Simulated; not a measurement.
# PbSe (Clausthalite, Fm-3m): free strain along [010] against strain, fitted and tested on a withheld row

System: PbSe (Clausthalite, Fm-3m), 1 Se and 1 Pb in the cell. From the study “PbSe (Clausthalite, Fm-3m) under uniaxial strain along [001]”.

Method: DFT LDA, scalar-relativistic, plane waves, PAW; PAW set soft_1. Settings shared by all rows: cutoff 420 eV, Gaussian occupations, smearing width 0.01 eV. Spin-orbit coupling is left out, which can matter for the heavy elements here. The PAW files were made for PBE; the program adapts parts of them to the functional of the run, but their partial waves stay those of PBE, an approximation that was not tested in this session. Only the zone centre was solved, so an instability at another wavevector cannot show here.

Stress is positive in compression; energies are extrapolated to zero smearing, and E0 is that at rest; imaginary frequencies occur in the series; the edges not held and the atoms are relaxed in each cell; all runs use 12×12×12 k points and Gaussian smearing of 0.01 eV.

The table, with one value held back:

```csv
strain (%),free strain along [010] (%)
-4,0.2745
-3,0.1976
-2,0.1231
-1,0.0718
0,0.0000
1,-0.0735
2,-0.1476
3,-0.2220
4,?
```

Q: Choose a law, fit it, and give the withheld free strain along [010] (strain = 4 %).

**Law.** A free edge answers a strain in proportion at first, so a cubic holds the ratio and its change. In symbols, y = c0 + c1 x + c2 x² + c3 x³, both in %, with free strain along [010] in %.

**Fit.** Least squares on 8 rows gives c0 = -0.0024301, c1 = -0.066947, c2 = -0.0011356 and c3 = -3.9874e-4.

```csv
strain (%),computed,fit,computed − fit
-4,0.2745,0.27271,0.00179
-3,0.1976,0.19896,-0.00136
-2,0.1231,0.13011,-0.00701
-1,0.0718,0.06378,0.00802
0,0.0000,-0.00243,0.00243
1,-0.0735,-0.07091,-0.00259
2,-0.1476,-0.14406,-0.00354
3,-0.2220,-0.22426,0.00226
```

At zero strain the ratio is −c1 = 0.0669, the Poisson ratio for this pair of directions.

**Prediction.** At strain = 4 % the law predicts -0.31391 %. The computed value is -0.2970 %, 0.01691 above the prediction (5.4 % of it). The row lies beyond the fitted rows, so this is an extrapolation. The miss is 3.9 times the rms residual of the fit, 0.00431.

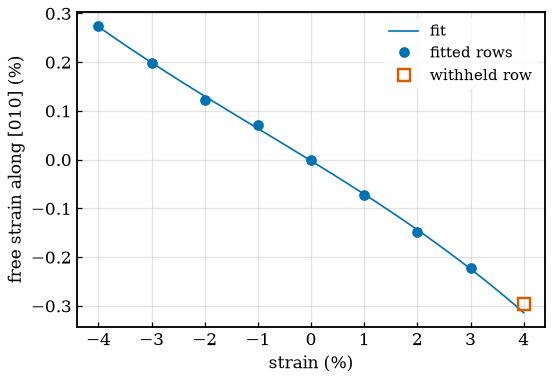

The rows, the fitted law and the withheld row.

Wall times in the study that this comes from, which may hold more runs than are used here (LDA, PbSe, 2 atoms, cutoff 420 eV), all on 4 threads of AMD EPYC (Zen 3), shared host:

| run | k-mesh | runs | wall time |
| --- | --- | --- | --- |
| cell relaxation | 10×10×10 | 1 | 20 s |
| cell relaxation | 12×12×12 | 9 | 20 to 27 s each |
| DFPT phonons | 12×12×12 | 9 | 63 to 93 s each |

[Logs are printed without paths, hosts, clocks, repeated set-up lines and the standing remarks that a program may print on its own settings, such as how far it seeks lower states.]

[Hosts, paths, dates, database ids (printed as entryN), source tags and the programs' standing remarks are cut or masked in the printed files.]
